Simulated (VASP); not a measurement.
## Run report: GaSb, band-structure run (part 1 of 2)

The run: band-structure run of GaSb (F-43m, 2 atoms in the cell). Method and program: Kohn-Sham DFT of a periodic cell, PBEsol, spin-orbit coupling, VASP PAW PBE potentials, recommended (VASP 6.6.1).

The structure derives from an entry of the Crystallography Open Database.

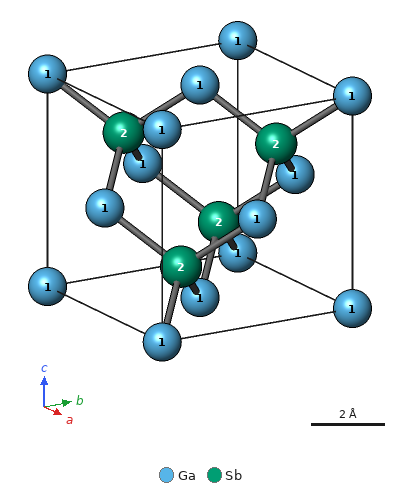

*The input geometry (ball-and-stick view of the cell 4 times as large as that of the calculation, set on its symmetry axes, seen at an oblique angle; atoms are numbered from 1 in the order of the input). An atom can appear more than once, as a periodic image.*

**INCAR**
```
  PREC = Accurate
  ENCUT = 520
  EDIFF = 1E-7
  ISMEAR = 0
  SIGMA = 0.02
  LREAL = F
  LASPH = T
  NELM = 80
  ALGO = Normal
  ISIF = 2
  LWAVE = F
  LCHARG = F
  MAGMOM = 0 0 0 0 0 0
  LORBIT = 11
  LSORBIT = T
  GGA_COMPAT = F
  GGA = PS
  NBANDS = 30
  KPAR = 4
```

**KPOINTS**
```
regular mesh
0
Gamma
  10 10 10
```

**KPOINTS_OPT**
```
path GXWKGLUWLK,UX
20
line-mode
reciprocal
 0.0000000000  0.0000000000  0.0000000000  G
 0.5000000000  0.0000000000  0.5000000000  X

 0.5000000000  0.0000000000  0.5000000000  X
 0.5000000000  0.2500000000  0.7500000000  W

 0.5000000000  0.2500000000  0.7500000000  W
 0.3750000000  0.3750000000  0.7500000000  K

 0.3750000000  0.3750000000  0.7500000000  K
 0.0000000000  0.0000000000  0.0000000000  G

 0.0000000000  0.0000000000  0.0000000000  G
 0.5000000000  0.5000000000  0.5000000000  L

 0.5000000000  0.5000000000  0.5000000000  L
 0.6250000000  0.2500000000  0.6250000000  U

 0.6250000000  0.2500000000  0.6250000000  U
 0.5000000000  0.2500000000  0.7500000000  W

 0.5000000000  0.2500000000  0.7500000000  W
 0.5000000000  0.5000000000  0.5000000000  L

 0.5000000000  0.5000000000  0.5000000000  L
 0.3750000000  0.3750000000  0.7500000000  K

 0.6250000000  0.2500000000  0.6250000000  U
 0.5000000000  0.0000000000  0.5000000000  X
```

**POSCAR**
```
GaSb                                    
1.0
    0.0000000000      3.0576015674      3.0576015674
    3.0576015674      0.0000000000      3.0576015674
    3.0576015674      3.0576015674      0.0000000000
  Ga              Sb            
     1     1
Direct
     0.0000000000000000    0.0000000000000000    0.0000000000000000
     0.2500000000000000    0.2500000000000000    0.2500000000000000
```

Command:
```bash
cat potpaw_PBE.64/Ga_d/POTCAR potpaw_PBE.64/Sb/POTCAR > POTCAR
mpirun -np 4 vasp_ncl > vasp.out
```

**OSZICAR**
```
N       E                     dE             d eps       ncg     rms          rms(c)
DAV:   1     0.124314096636E+03    0.12431E+03   -0.80015E+03  4666   0.151E+03
DAV:   2     0.761425000587E+01   -0.11670E+03   -0.11119E+03  4760   0.411E+02
DAV:   3    -0.779121632742E+01   -0.15405E+02   -0.15224E+02  5116   0.110E+02
DAV:   4    -0.830979872556E+01   -0.51858E+00   -0.51757E+00  5286   0.222E+01
DAV:   5    -0.832199749403E+01   -0.12199E-01   -0.12197E-01  5196   0.328E+00    0.357E+00
DAV:   6    -0.824667540316E+01    0.75322E-01   -0.88534E-02  6422   0.532E+00    0.205E+00
DAV:   7    -0.822199002608E+01    0.24685E-01   -0.35995E-02  5220   0.171E+00    0.128E+00
DAV:   8    -0.822057666098E+01    0.14134E-02   -0.52822E-03  5120   0.595E-01    0.257E-01
DAV:   9    -0.822085885692E+01   -0.28220E-03   -0.73568E-04  5404   0.303E-01    0.604E-02
DAV:  10    -0.822099136241E+01   -0.13251E-03   -0.14814E-04  4910   0.101E-01    0.161E-02
DAV:  11    -0.822102523642E+01   -0.33874E-04   -0.35051E-05  4912   0.466E-02    0.103E-02
DAV:  12    -0.822102526951E+01   -0.33094E-07   -0.21862E-06  5992   0.137E-02    0.473E-03
DAV:  13    -0.822102531336E+01   -0.43847E-07   -0.44579E-07  4400   0.427E-03
   1 F= -.82210253E+01 E0= -.82210140E+01  d E =-.225676E-04  mag=     0.0000    -0.0000    -0.0000
       N       E                     dE             ncg
DAV:   1     0.193863381703E+04   -0.31779E+05     4632
DAV:   2    -0.653228937313E+04   -0.84709E+04     4756
DAV:   3    -0.762136584219E+04   -0.10891E+04     5246
DAV:   4    -0.765668809165E+04   -0.35322E+02     5158
DAV:   5    -0.765753098375E+04   -0.84289E+00     5572
DAV:   6    -0.765757213857E+04   -0.41155E-01     6212
DAV:   7    -0.765757240905E+04   -0.27048E-03     5664
DAV:   8    -0.765757241491E+04   -0.58569E-05     6106
DAV:   9    -0.765757241495E+04   -0.37970E-07     3636
       N       E                     dE             ncg
DAV:   1     0.218081611580E+04   -0.27924E+05     4690
DAV:   2    -0.632703936757E+04   -0.85079E+04     4804
DAV:   3    -0.744471321770E+04   -0.11177E+04     5082
DAV:   4    -0.748310390001E+04   -0.38391E+02     5200
DAV:   5    -0.748402064464E+04   -0.91674E+00     5278
DAV:   6    -0.748406968797E+04   -0.49043E-01     6332
DAV:   7    -0.748407004446E+04   -0.35649E-03     5378
DAV:   8    -0.748407005208E+04   -0.76230E-05     6200
DAV:   9    -0.748407005214E+04   -0.59297E-07     3422
       N       E                     dE             ncg
DAV:   1     0.127408978779E+05   -0.28248E+05     3402
DAV:   2     0.644171026533E+04   -0.62992E+04     3568
DAV:   3     0.564140510419E+04   -0.80031E+03     3820
DAV:   4     0.561640928609E+04   -0.24996E+02     3844
DAV:   5     0.561581429057E+04   -0.59500E+00     4000
DAV:   6     0.561578538720E+04   -0.28903E-01     4708
DAV:   7     0.561578518548E+04   -0.20172E-03     4172
DAV:   8     0.561578518150E+04   -0.39811E-05     4610
DAV:   9     0.561578518147E+04   -0.28130E-07     2826
```

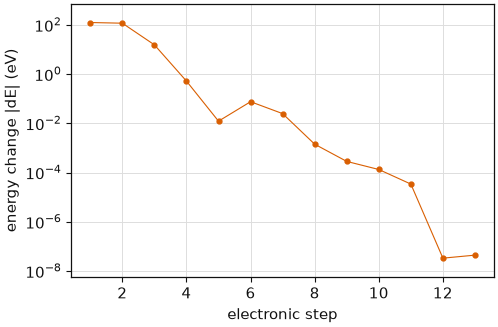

*Convergence of the self-consistent field: energy change |dE| against the electronic step.*

It takes 13 electronic steps. The density is held fixed in the first few steps, and dE rises again when its update begins.

**Parts of OUTCAR**
```
PREC = Accurate
   ENCUT = 520
   EDIFF = 1E-7
   ISMEAR = 0
   LREAL = F
   LASPH = T
   NELM = 80
   ISIF = 2
   LORBIT = 11
   LSORBIT = T
   GGA = PS

 ion  position               nearest neighbor table
   1  0.000  0.000  0.000-   2 2.65   2 2.65   2 2.65   2 2.65
   2  0.250  0.250  0.250-   1 2.65   1 2.65   1 2.65   1 2.65

  LATTYP: Found a face centered cubic cell.
 ALAT       =     6.1152031348

  Lattice vectors:

 A1 = (   0.0000000000,   3.0576015674,   3.0576015674)
 A2 = (   3.0576015674,   0.0000000000,   3.0576015674)
 A3 = (   3.0576015674,   3.0576015674,   0.0000000000)

Analysis of symmetry for initial positions (statically):
=====================================================================
 Subroutine PRICEL returns:
 Original cell was already a primitive cell.

 Routine SETGRP: Setting up the symmetry group for a
 face centered cubic supercell.

 Subroutine GETGRP returns: Found 24 space group operations
 (whereof 24 operations were pure point group operations)
 out of a pool of 48 trial point group operations.

The static configuration has the point symmetry T_d .

Analysis of symmetry for dynamics (positions and initial velocities):
=====================================================================
 Subroutine PRICEL returns:
 Original cell was already a primitive cell.

 Routine SETGRP: Setting up the symmetry group for a
 face centered cubic supercell.

 Subroutine GETGRP returns: Found 24 space group operations
 (whereof 24 operations were pure point group operations)
 out of a pool of 48 trial point group operations.

The dynamic configuration has the point symmetry T_d .

Analysis of structural, dynamic, and magnetic symmetry:
=====================================================================
 Subroutine PRICEL returns:
 Original cell was already a primitive cell.

 Routine SETGRP: Setting up the symmetry group for a
 face centered cubic supercell.

 Subroutine GETGRP returns: Found 24 space group operations
 (whereof 24 operations were pure point group operations)
 out of a pool of 48 trial point group operations.

The overall configuration has the point symmetry T_d .

 Subroutine INISYM returns: Found 24 space group operations
 (whereof 24 operations are pure point group operations),
 and found     1 'primitive' translations

----------------------------------------------------------------------------------------

                                     Primitive cell

  volume of cell :      57.1706

  direct lattice vectors                    reciprocal lattice vectors
     0.000000000  3.057601567  3.057601567    -0.163526865  0.163526865  0.163526865
     3.057601567  0.000000000  3.057601567     0.163526865 -0.163526865  0.163526865
     3.057601567  3.057601567  0.000000000     0.163526865  0.163526865 -0.163526865

  length of vectors
     4.324101605  4.324101605  4.324101605     0.283236839  0.283236839  0.283236839

  position of ions in fractional coordinates (direct lattice)
     0.000000000  0.000000000  0.000000000
     0.250000000  0.250000000  0.250000000

  ion indices of the primitive-cell ions
   primitive index   ion index
                 1           1
                 2           2

----------------------------------------------------------------------------------------

 KPOINTS: regular mesh

Automatic generation of k-mesh.
 Grid dimensions read from file:
 generate k-points for:   10   10   10

 Generating k-lattice:

  Cartesian coordinates                     Fractional coordinates (reciprocal lattice)
    -0.016352687  0.016352687  0.016352687     0.100000000  0.000000000  0.000000000
     0.016352687 -0.016352687  0.016352687     0.000000000  0.100000000  0.000000000
     0.016352687  0.016352687 -0.016352687     0.000000000  0.000000000  0.100000000

  Length of vectors
     0.028323684  0.028323684  0.028323684

  Shift w.r.t. Gamma in fractional coordinates (k-lattice)
     0.000000000  0.000000000  0.000000000

 Subroutine IBZKPT returns following result:
 ===========================================

 Found     73 irreducible k-points:

 Following reciprocal coordinates:
            Coordinates               Weight
  0.000000  0.000000  0.000000      1.000000
  0.100000  0.000000  0.000000      4.000000
 -0.100000  0.000000  0.000000      4.000000
  0.200000  0.000000  0.000000      4.000000
 -0.200000  0.000000  0.000000      4.000000
  0.300000  0.000000  0.000000      4.000000
 -0.300000  0.000000  0.000000      4.000000
  0.400000  0.000000  0.000000      4.000000
 -0.400000  0.000000  0.000000      4.000000
  0.500000  0.000000  0.000000      4.000000
  0.100000  0.100000  0.000000      6.000000
  0.200000  0.100000  0.000000     12.000000
 -0.200000 -0.100000  0.000000     12.000000
  0.300000  0.100000  0.000000     12.000000
 -0.300000 -0.100000  0.000000     12.000000
  0.400000  0.100000  0.000000     12.000000
 -0.400000 -0.100000  0.000000     12.000000
  0.500000  0.100000  0.000000     12.000000
  0.500000 -0.100000  0.000000     12.000000
 -0.400000  0.100000  0.000000     12.000000
  0.400000 -0.100000  0.000000     12.000000
 -0.300000  0.100000  0.000000     12.000000
  0.300000 -0.100000  0.000000     12.000000
 -0.200000  0.100000  0.000000     12.000000
 [... further k-points ...]
   k-points           NKPTS =     73   k-points in BZ     NKDIM =     73   number of bands    NBANDS=     30
   number of dos      NEDOS =    301   number of ions     NIONS =      2
   total plane-waves  NPLWV =  32768
   dimension x,y,z NGX =    32 NGY =   32 NGZ =   32
   dimension x,y,z NGXF=    64 NGYF=   64 NGZF=   64
   ions per type =               1   1
   NGX,Y,Z   is equivalent  to a cutoff of  12.30, 12.30, 12.30 a.u.
   NGXF,Y,Z  is equivalent  to a cutoff of  24.61, 24.61, 24.61 a.u.
 SYSTEM =  unknown system
   PREC   = accura    normal or accurate (medium, high low for compatibility)
   ISTART =      0    job   : 0-new  1-cont  2-samecut
   ICHARG =      2    charge: 1-file 2-atom 10-const
   ISPIN  =      1    spin polarized calculation?
   LNONCOLLINEAR =      T non collinear calculations
   LSORBIT =      T    spin-orbit coupling
   LASPH  =      T    aspherical Exc in radial PAW
   ENCUT  =  520.0 eV  38.22 Ry    6.18 a.u.   8.04  8.04  8.04*2*pi/ulx,y,z
   NELM   =     80;   NELMIN=  2; NELMDL= -5     # of ELM steps
   EDIFF  = 0.1E-06   stopping-criterion for ELM
   LREAL  =      F    real-space projection
   EDIFFG = 0.1E-05   stopping-criterion for IOM
   NSW    =      0    number of steps for IOM
   IBRION =     -1    ionic relax: 0-MD 1-quasi-New 2-CG
   NFREE  =      0    steps in history (QN), initial steepest desc. (CG)
   ISIF   =      2    stress and relaxation
   ISYM   =      2    0-nonsym 1-usesym 2-fastsym
   POTIM  = 0.5000    time-step for ionic-motion
   TEBEG  =    0.0;   TEEND  =   0.0 temperature during run
   PSTRESS=    0.0 pullay stress
   NELECT =      18.0000    total number of electrons
   NUPDOWN=      -1.0000    fix difference up-down
   EMIN   =  10.00;   EMAX   =-10.00  energy-range for DOS
   EFERMI =   0.00;   METHOD = LEGACY
   ISMEAR =     0;   SIGMA  =   0.02  broadening in eV -4-tet -1-fermi 0-gaus
   EFERMI_NEDOS =   21; number of points for ismear=-14 and -15
   IALGO  =     38    algorithm
   IMIX   =      4    mixing-type and parameters
     AMIX     =   0.40;   BMIX     =  1.00
     AMIX_MAG =   1.60;   BMIX_MAG =  1.00
  volume/ion in A,a.u.               =      28.59       192.90
  Fermi-wavevector in a.u.,A,eV,Ry     =   1.113717  2.104620 16.876192  1.240365
  Thomas-Fermi vector in A             =   2.250304
   LORBIT       =     11    0 simple, 1 ext, 2 COOP (PROOUT), +10 PAW based schemes
   GGA     = PS    functional components
   LHFCALC =     F    Hartree Fock is set to
   AEXX    =    0.0000 exact exchange contribution
   IVDW    =     0    specifies the selected vdW correction
   LEPSILON=     F    determine dielectric tensor
   LRPA    =     F    only Hartree local field effects (RPA)
 Gauss-broadening in eV      SIGMA  =   0.02
  energy-cutoff  :      520.00
  volume of cell :       57.17
 maximum number of plane-waves:      3144
   NGX = 17   NGY = 17   NGZ = 17

 number of electron      18.0000000 magnetization       0.0000000      0.0000000      0.0000000

 number of electron      17.9999986 magnetization      -0.0000000      0.0000000     -0.0000000

 number of electron      17.9999986 magnetization      -0.0000000     -0.0000000     -0.0000000

 number of electron      17.9999986 magnetization       0.0000000      0.0000000     -0.0000000

 Free energy of the ion-electron system (eV)
  ---------------------------------------------------
  ext. energy  EPLUGINS =         0.00000000
  ---------------------------------------------------
  free energy    TOTEN  =        -8.22102531 eV

  energy without entropy =       -8.22100275  energy(sigma->0) =       -8.22101403
```

The PBEsol band structure with spin-orbit coupling behind this (2 atoms in its input) took 3.2 min of wall time on 4 MPI ranks of AMD EPYC 7R13 (Zen 3). The host was shared with other jobs, which can slow a run.
